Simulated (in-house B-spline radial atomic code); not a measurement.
**U⁵⁶⁺: excited configurations**

Wanted: excitation energies of U⁵⁶⁺ as differences of total energies (ΔSCF).

Method: Dirac-Hartree-Fock, average of configuration, Fermi nucleus, basis-set limit. Code: in-house B-spline radial atomic code version 1.

## Step 1: Starting point

| Property | Result |
| --- | --- |
| element | uranium (Z = 92) |
| charge | +56 |
| electrons | 36 |
| configuration | [Ar] 3d10 4s2 4p6 |
| Hamiltonian | Dirac-Coulomb |
| nucleus | Fermi, rms radius 5.857 fm |

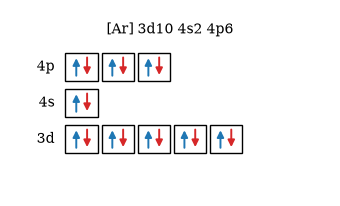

The shells outside the core, filled by Hund's rule for the drawing.

The run's settings:

```ini
Z = 92
electrons = 36.0
configuration = [Ar] 3d10 4s2 4p6
hamiltonian = dirac
method = hf
spin_polarised = False
nucleus = fermi
rms_radius = 5.8571
mass_number = 238
atomic_mass = 238.050786936
speed_of_light = 137.035999084
```

From the earlier run of the reference: total energy -25605.116663 hartree. Levels, eight at most:

```csv
orbital,occupation,energy (eV),<r> (bohr)
3s1/2,2,-8623.85,0.1449
3p1/2,2,-8268.76,0.1360
3p3/2,4,-7343.30,0.1530
3d3/2,4,-6795.68,0.1321
3d5/2,6,-6607.68,0.1371
4s1/2,2,-4084.87,0.2914
4p1/2,2,-3914.33,0.2866
4p3/2,4,-3606.76,0.3113
```

## Step 2: Configuration [Ar] 3d10 4s1 4p6 7f1

The settings differ from step 1 so:

```diff
@@ -2,3 +2,3 @@
 electrons = 36.0
-configuration = [Ar] 3d10 4s2 4p6
+configuration = [Ar] 3d10 4s1 4p6 7f1
 hamiltonian = dirac
```

From the run's result record (rounded, not every field):

```text
{
  "status": "converged",
  "iterations": 8,
  "energy [hartree]": {"total": -25489.8821168, "kinetic": 31657.4274673, "nuclear": -61354.8946387, "coulomb": 4543.62715261, "exact_exchange": -336.042098062},
  "breit [hartree]": {"gaunt": 40.18712, "retardation": -4.12606, "frequency_dependence": -1.015227},
  "qed [hartree]": {"self_energy": 33.74925, "uehling": -8.4075, "wichmann_kroll": 0.4480215},
  "total_with_corrections [hartree]": -25429.0109786,
  "orbitals [hartree, bohr; first row names the columns]": [
    ["name", "occ", "eps", "<r>"],
    ["1s1/2", 2.0, -4398.0674, 0.013658],
    ["2s1/2", 2.0, -924.07393, 0.056459],
    ["2p1/2", 2.0, -894.66953, 0.045765],
    ["2p3/2", 4.0, -753.53286, 0.055903],
    ["3s1/2", 2.0, -319.23071, 0.14494],
    ["3p1/2", 2.0, -306.31271, 0.13593],
    ["3p3/2", 4.0, -272.23488, 0.15286],
    ["3d3/2", 4.0, -252.21061, 0.13191],
    ["3d5/2", 6.0, -245.28103, 0.13695],
    ["4s1/2", 1.0, -152.03811, 0.29033],
    ["4p1/2", 2.0, -145.44818, 0.28561],
    ["4p3/2", 4.0, -134.04991, 0.31026],
    ["7f5/2", 0.42857, -34.924321, 1.1179],
    ["7f7/2", 0.57143, -34.802511, 1.1224]
  ],
  "sum_r [bohr^k]": {"-1": 667.0493, "1": 6.200983, "2": 2.576852},
  "energy_minus_base [hartree]": 115.234547,
  "energy_minus_base_with_corrections [hartree]": 114.949585
}
```

It took 0.57 s on 1 thread, shared host.

energy_minus_base is the energy less that of the reference run.

## Step 3: [Ne] 3s2 3p5 3d10 4s2 4p6 6f1

The settings differ from step 2 so:

```diff
@@ -2,3 +2,3 @@
 electrons = 36.0
-configuration = [Ar] 3d10 4s1 4p6 7f1
+configuration = [Ne] 3s2 3p5 3d10 4s2 4p6 6f1
 hamiltonian = dirac
```

Main fields:

```text
{
  "status": "converged",
  "iterations": 8,
  "energy [hartree]": {"total": -25372.0934377, "kinetic": 31536.125993, "nuclear": -61060.7935854, "coulomb": 4482.11743014, "exact_exchange": -329.543275424},
  "breit [hartree]": {"gaunt": 39.717, "retardation": -4.061274, "frequency_dependence": -0.9871751},
  "qed [hartree]": {"self_energy": 33.85826, "uehling": -8.446456, "wichmann_kroll": 0.4498518},
  "total_with_corrections [hartree]": -25311.5275653,
  "orbitals [hartree, bohr; first row names the columns]": [
    ["name", "occ", "eps", "<r>"],
    ["1s1/2", 2.0, -4401.5748, 0.013657],
    ["2s1/2", 2.0, -926.77184, 0.056425],
    ["2p1/2", 2.0, -897.40299, 0.045774],
    ["2p3/2", 4.0, -756.11688, 0.055916],
    ["3s1/2", 2.0, -320.38178, 0.1445],
    ["3p1/2", 1.6667, -307.85587, 0.13598],
    ["3p3/2", 3.3333, -273.62731, 0.15295],
    ["3d3/2", 4.0, -253.70747, 0.13143],
    ["3d5/2", 6.0, -246.74124, 0.13642],
    ["4s1/2", 2.0, -152.21789, 0.28954],
    ["4p1/2", 2.0, -145.98823, 0.28414],
    ["4p3/2", 4.0, -134.48723, 0.30846],
    ["6f5/2", 0.42857, -48.078191, 0.78308],
    ["6f7/2", 0.57143, -47.882321, 0.78699]
  ],
  "sum_r [bohr^k]": {"-1": 663.8534, "1": 5.991644, "2": 1.918229},
  "energy_minus_base [hartree]": 233.023226,
  "energy_minus_base_with_corrections [hartree]": 232.432998
}
```

Run time: 0.56 s. Hardware: 1 thread, shared host.

## Step 4: Run with [Ar] 3d10 4s1 4p6 5g1

The settings differ from step 3 so:

```diff
@@ -2,3 +2,3 @@
 electrons = 36.0
-configuration = [Ne] 3s2 3p5 3d10 4s2 4p6 6f1
+configuration = [Ar] 3d10 4s1 4p6 5g1
 hamiltonian = dirac
```

Main fields:

```text
{
  "status": "converged",
  "iterations": 8,
  "energy [hartree]": {"total": -25521.4332074, "kinetic": 31688.725182, "nuclear": -61457.5459335, "coulomb": 4583.53531631, "exact_exchange": -336.147772228},
  "breit [hartree]": {"gaunt": 40.18031, "retardation": -4.124516, "frequency_dependence": -1.015097},
  "qed [hartree]": {"self_energy": 33.74882, "uehling": -8.40745, "wichmann_kroll": 0.4480185},
  "total_with_corrections [hartree]": -25460.5675013,
  "orbitals [hartree, bohr; first row names the columns]": [
    ["name", "occ", "eps", "<r>"],
    ["1s1/2", 2.0, -4396.9497, 0.013658],
    ["2s1/2", 2.0, -922.94951, 0.056458],
    ["2p1/2", 2.0, -893.54682, 0.045765],
    ["2p3/2", 4.0, -752.40807, 0.055903],
    ["3s1/2", 2.0, -318.06942, 0.14493],
    ["3p1/2", 2.0, -305.15499, 0.13592],
    ["3p3/2", 4.0, -271.07075, 0.15285],
    ["3d3/2", 4.0, -251.05568, 0.1319],
    ["3d5/2", 6.0, -244.12427, 0.13694],
    ["4s1/2", 1.0, -150.91922, 0.29057],
    ["4p1/2", 2.0, -144.32979, 0.28586],
    ["4p3/2", 4.0, -132.95848, 0.31064],
    ["5g7/2", 0.44444, -66.480173, 0.46158],
    ["5g9/2", 0.55556, -66.350933, 0.46326]
  ],
  "sum_r [bohr^k]": {"-1": 668.1651, "1": 5.545076, "2": 1.393092},
  "energy_minus_base [hartree]": 83.683456,
  "energy_minus_base_with_corrections [hartree]": 83.393062
}
```

Run time: 0.58 s. Hardware: 1 thread, shared host.

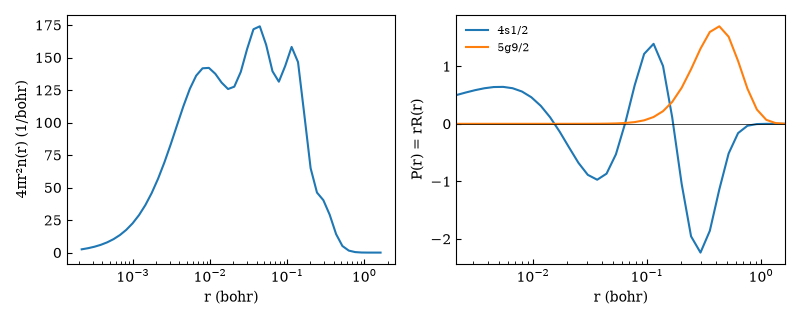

Radial density (left) and the radial functions of 4s1/2, 5g9/2 (right).

Clear maxima of the radial density (full grid of the record): 0.0097, 0.044, 0.11 bohr.

X-ray form factor of the spherical density:

```csv
sinθ/λ (1/Å),f (electrons)
0,36.000
0.1,35.898
0.2,35.594
0.3,35.101
0.4,34.436
0.6,32.680
0.8,30.535
1,28.211
1.4,23.667
1.8,19.814
2.5,14.899
4,8.492
6,5.157
```

## Step 5: Run with [Ar] 3d10 4s2 4p5 7p1

The settings differ from step 4 so:

```diff
@@ -2,3 +2,3 @@
 electrons = 36.0
-configuration = [Ar] 3d10 4s1 4p6 5g1
+configuration = [Ar] 3d10 4s2 4p5 7p1
 hamiltonian = dirac
```

Main fields:

```text
{
  "status": "converged",
  "iterations": 8,
  "energy [hartree]": {"total": -25507.4158135, "kinetic": 31701.0715552, "nuclear": -61418.2604031, "coulomb": 4546.91238173, "exact_exchange": -337.139347393},
  "breit [hartree]": {"gaunt": 40.18083, "retardation": -4.119503, "frequency_dependence": -1.005111},
  "qed [hartree]": {"self_energy": 33.89889, "uehling": -8.448386, "wichmann_kroll": 0.4500377},
  "total_with_corrections [hartree]": -25446.4234017,
  "orbitals [hartree, bohr; first row names the columns]": [
    ["name", "occ", "eps", "<r>"],
    ["1s1/2", 2.0, -4397.9243, 0.013658],
    ["2s1/2", 2.0, -924.03623, 0.056452],
    ["2p1/2", 2.0, -894.54478, 0.045769],
    ["2p3/2", 4.0, -753.42003, 0.055908],
    ["3s1/2", 2.0, -319.24116, 0.1448],
    ["3p1/2", 2.0, -306.20508, 0.13606],
    ["3p3/2", 4.0, -272.13498, 0.15306],
    ["3d3/2", 4.0, -252.11627, 0.13192],
    ["3d5/2", 6.0, -245.18901, 0.13696],
    ["4s1/2", 2.0, -151.64652, 0.29053],
    ["4p1/2", 1.6667, -145.59619, 0.28547],
    ["4p3/2", 3.3333, -134.21437, 0.30992],
    ["7p1/2", 0.33333, -39.673457, 1.0622],
    ["7p3/2", 0.66667, -38.04212, 1.1085]
  ],
  "sum_r [bohr^k]": {"-1": 667.7389, "1": 6.161793, "2": 2.484437},
  "energy_minus_base [hartree]": 97.7008499,
  "energy_minus_base_with_corrections [hartree]": 97.5371617
}
```

Wall time 0.46 s (1 thread, shared host).

## Step 6: Run with [Ne] 3s2 3p5 3d10 4s2 4p6 7d1

The settings differ from step 5 so:

```diff
@@ -2,3 +2,3 @@
 electrons = 36.0
-configuration = [Ar] 3d10 4s2 4p5 7p1
+configuration = [Ne] 3s2 3p5 3d10 4s2 4p6 7d1
 hamiltonian = dirac
```

Main fields:

```text
{
  "status": "converged",
  "iterations": 8,
  "energy [hartree]": {"total": -25360.6562355, "kinetic": 31525.1955944, "nuclear": -61023.3004461, "coulomb": 4466.86575579, "exact_exchange": -329.417139569},
  "breit [hartree]": {"gaunt": 39.72452, "retardation": -4.062087, "frequency_dependence": -0.987346},
  "qed [hartree]": {"self_energy": 33.85921, "uehling": -8.446517, "wichmann_kroll": 0.4498551},
  "total_with_corrections [hartree]": -25300.0829664,
  "orbitals [hartree, bohr; first row names the columns]": [
    ["name", "occ", "eps", "<r>"],
    ["1s1/2", 2.0, -4401.9843, 0.013657],
    ["2s1/2", 2.0, -927.20931, 0.056426],
    ["2p1/2", 2.0, -897.83309, 0.045775],
    ["2p3/2", 4.0, -756.55444, 0.055918],
    ["3s1/2", 2.0, -320.8357, 0.14449],
    ["3p1/2", 1.6667, -308.3096, 0.13597],
    ["3p3/2", 3.3333, -274.077, 0.15294],
    ["3d3/2", 4.0, -254.16041, 0.13142],
    ["3d5/2", 6.0, -247.19405, 0.13641],
    ["4s1/2", 2.0, -152.61354, 0.28945],
    ["4p1/2", 2.0, -146.38549, 0.28404],
    ["4p3/2", 4.0, -134.87337, 0.30834],
    ["7d3/2", 0.4, -36.743104, 1.1128],
    ["7d5/2", 0.6, -36.385025, 1.1243]
  ],
  "sum_r [bohr^k]": {"-1": 663.4458, "1": 6.324974, "2": 2.625913},
  "energy_minus_base [hartree]": 244.460428,
  "energy_minus_base_with_corrections [hartree]": 243.877597
}
```

Run time: 0.47 s. Hardware: 1 thread, shared host.

## Step 7: Energies above the reference

| net move | configuration | energy above the reference (eV) | with Breit, QED, recoil (eV) | largest <r> (bohr) |
| --- | --- | --- | --- | --- |
| 4s → 5g | [Ar] 3d10 4s1 4p6 5g1 | 2277.14 | 2269.24 | 0.463 |
| 4p → 7p | [Ar] 3d10 4s2 4p5 7p1 | 2658.58 | 2654.12 | 1.11 |
| 4s → 7f | [Ar] 3d10 4s1 4p6 7f1 | 3135.69 | 3127.94 | 1.12 |
| 3p → 6f | [Ne] 3s2 3p5 3d10 4s2 4p6 6f1 | 6340.88 | 6324.82 | 0.787 |
| 3p → 7d | [Ne] 3s2 3p5 3d10 4s2 4p6 7d1 | 6652.11 | 6636.25 | 1.12 |

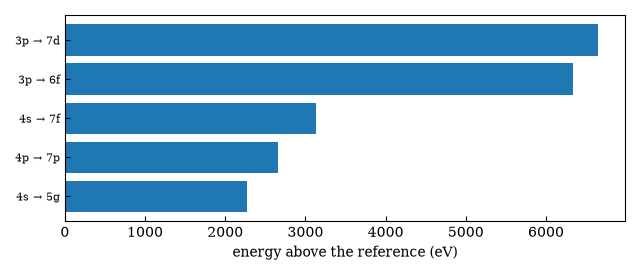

The configurations in order of energy, labelled by the net move of electrons.

Quantum defects of the promoted electron, δ = n − ζ/√(−2ε) with ζ = 57 and ε its orbital energy in hartree:

| promotion | δ |
| --- | --- |
| 4s → 5g | 0.054 |
| 4p → 7p | 0.511 |
| 4s → 7f | 0.173 |
| 3p → 6f | 0.180 |
| 3p → 7d | 0.331 |

What this shows: The energies run from 2277.14 eV (4s → 5g) to 6652.11 eV (3p → 7d). Koopmans' estimate of the ionisation threshold is 3606.76 eV; 2 configurations exceed it by over 2 % and could autoionise. Of those tabulated, the defect is largest for 7p (0.51) and least for 5g (0.05). Two partly filled shells share a symmetry and can mix in the average, which may lower the energy, for: 4p → 7p. These are averages over configurations, without correlation, not spectroscopic levels.
